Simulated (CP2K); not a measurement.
System: TiNi, space group Pm-3m (No. 221).

The given structure:
```xyz
2
Lattice="2.9881 0.0000 0.0000 0.0000 2.9881 0.0000 0.0000 0.0000 2.9881" Properties=species:S:1:pos:R:3 pbc="T T T"
Ni    0.0000    0.0000    0.0000
Ti    1.4940    1.4940    1.4940
```

How it was computed, with CP2K 2026.2: DFT in Gaussian orbitals with a plane-wave density, collinear spins; energies at scaled volumes of the given cell, shape and fractions fixed, counted from the fit's minimum, third-order Birch-Murnaghan fit. Level: PBE, collinear spin.

k mesh 9×9×9; occupations Fermi–Dirac; smearing width 0.05 eV; potentials GTH PBE with UZH TZVP basis; density cutoff 8844 eV; program settings ngrids 4, basis sets Ni TZVP-MOLOPT-PBE-GTH-q18, basis sets Ti TZVP-MOLOPT-PBE-GTH-q12, cutoff ry 650 Ry, rel cutoff ry 60 Ry.

What does the calculation give for the energy and pressure against volume? The volume takes the values 12.54, 12.81, 13.07, 13.34, 13.61, 13.87, 14.14 Å³/atom.

A third-order Birch–Murnaghan fit gives V0 = 13.63 Å³/atom, B0 = 157 GPa and B′ = 5.5. The energy is 51.48 meV/atom at volume 12.54 Å³/atom and 8.43 meV/atom at 14.14 Å³/atom; the lowest computed point is at volume 13.61 Å³/atom (0.32 meV/atom). The pressure falls from 16.14 GPa at volume 12.54 Å³/atom to −5.16 GPa at 14.14 Å³/atom, and changes sign near 13.65 Å³/atom.

```
volume (Å³/atom)  energy (meV/atom)  pressure (GPa)
           12.54              51.48           16.14
           12.81              28.40           11.65
           13.07              12.42            7.61
           13.34               2.84            3.96
           13.61               0.32            0.49
           13.87               2.02           -2.48
           14.14               8.43           -5.16
```

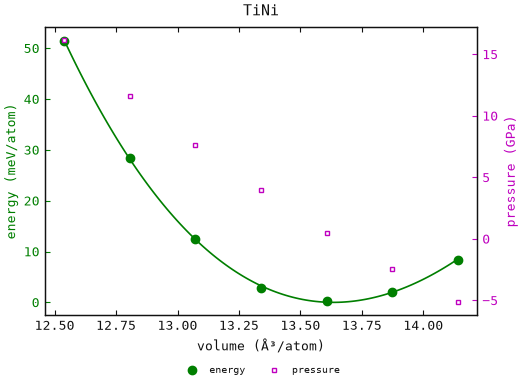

Cost: the PBE equation of state behind this (2 atoms in its input) took 29 min of wall time on one thread of Arm Neoverse V1. The host was shared with other jobs, which can slow a run.
